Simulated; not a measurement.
# Ionisation of B⁺: one atom, several choices of exchange strength α

Aim: the ionisation energy of B⁺ ([He] 2s2) to B²⁺ ([He] 2s1) for each choice of exchange strength α, and which comes nearest the tabulated value.

Method: scalar-relativistic Kohn-Sham, spin-polarised, spherical densities, point nucleus; open shells are filled with parallel spins first. Code: a radial shooting solver on a logarithmic mesh, Libxc functionals.

## 1. Starting point

```
element       : boron (Z = 5)
charge        : +1
electrons     : 4
configuration : [He] 2s2
ion           : B²⁺, [He] 2s1
choices       : α = 0.617; α = 0.667; α = 0.82; α = 0.902; α = 0.932
```

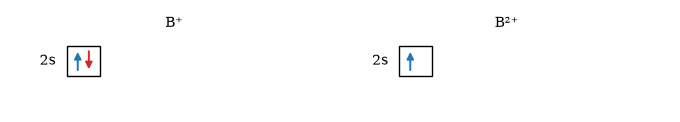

Occupation of the outer shells (arrows by Hund's rule).

## 2. α = 0.617: B⁺

Settings of this run:

```text
Z 5
configuration [He] 2s2
relativity scalar-relativistic
functional xalpha 0.617
spin polarised
nucleus point
c 137.035999084
```

## 3. α = 0.617: B²⁺

Changes since step 2:

```diff
@@ -1,3 +1,3 @@
 Z 5
-configuration [He] 2s2
+configuration [He] 2s1
 relativity scalar-relativistic
```

## 4. α = 0.667: B⁺

Settings of this run:

```text
Z 5
configuration [He] 2s2
relativity scalar-relativistic
functional xalpha 0.667
spin polarised
nucleus point
c 137.035999084
```

## 5. α = 0.667: B²⁺

Changes since step 4:

```diff
@@ -1,3 +1,3 @@
 Z 5
-configuration [He] 2s2
+configuration [He] 2s1
 relativity scalar-relativistic
```

## 6. α = 0.82: B⁺

Settings of this run:

```text
Z 5
configuration [He] 2s2
relativity scalar-relativistic
functional xalpha 0.82
spin polarised
nucleus point
c 137.035999084
```

## 7. α = 0.82: B²⁺

Settings of this run:

```text
Z 5
configuration [He] 2s1
relativity scalar-relativistic
functional xalpha 0.82
spin polarised
nucleus point
c 137.035999084
```

## 8. α = 0.902: B⁺

Settings of this run:

```text
Z 5
configuration [He] 2s2
relativity scalar-relativistic
functional xalpha 0.902
spin polarised
nucleus point
c 137.035999084
```

## 9. α = 0.902: B²⁺

Changes since step 8:

```diff
@@ -1,3 +1,3 @@
 Z 5
-configuration [He] 2s2
+configuration [He] 2s1
 relativity scalar-relativistic
```

## 10. α = 0.932: B⁺

Settings of this run:

```text
Z 5
configuration [He] 2s2
relativity scalar-relativistic
functional xalpha 0.932
spin polarised
nucleus point
c 137.035999084
```

## 11. α = 0.932: B²⁺

Changes since step 10:

```diff
@@ -1,3 +1,3 @@
 Z 5
-configuration [He] 2s2
+configuration [He] 2s1
 relativity scalar-relativistic
```

Q: Predict the outcome of this session. Wanted: for each run, exchange strength α; E(B⁺); Δ-SCF; −ε(HOMO); <r> HOMO; error.

**Answer**, as computed:

| exchange strength α | E(B⁺) (hartree) | Δ-SCF (eV) | −ε(HOMO) (eV) | <r> HOMO (bohr) | error (eV) |
| --- | --- | --- | --- | --- | --- |
| α = 0.617 | -23.57029 | 22.385 | 17.597 | 1.825 | -2.77 |
| α = 0.667 | -23.79494 | 22.866 | 18.158 | 1.806 | -2.29 |
| α = 0.82 | -24.49045 | 24.373 | 19.928 | 1.751 | -0.78 |
| α = 0.902 | -24.86822 | 25.202 | 20.908 | 1.723 | +0.05 |
| α = 0.932 | -25.00730 | 25.509 | 21.273 | 1.713 | +0.35 |

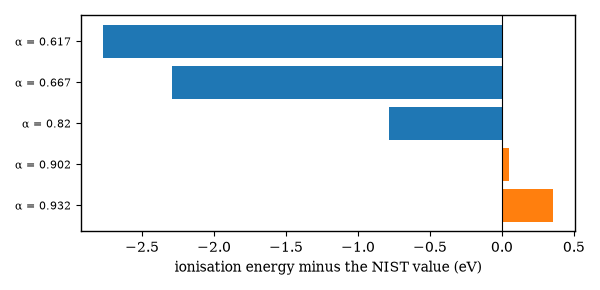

Each choice against the tabulated value.

The NIST Atomic Spectra Database lists 25.155 eV (measured). The smallest miss is that of α = 0.902 (+0.05 eV), the largest that of α = 0.617 (-2.77 eV). The ionisation energies span 3.12 eV, the total energies of B⁺ 39.1 eV: most of the change in the total cancels in the difference. α = 2/3 is LDA exchange; there is no correlation term. The tabulated value is met near α = 0.90.

**Sources of the measured values.**

From NIST Atomic Spectra Database: ionisation energy of B⁺ 25.1548 eV.

Cost: 10 timed runs behind this took 0.03 to 0.04 s of wall time each (median 0.04 s), on one thread (processor not recorded).
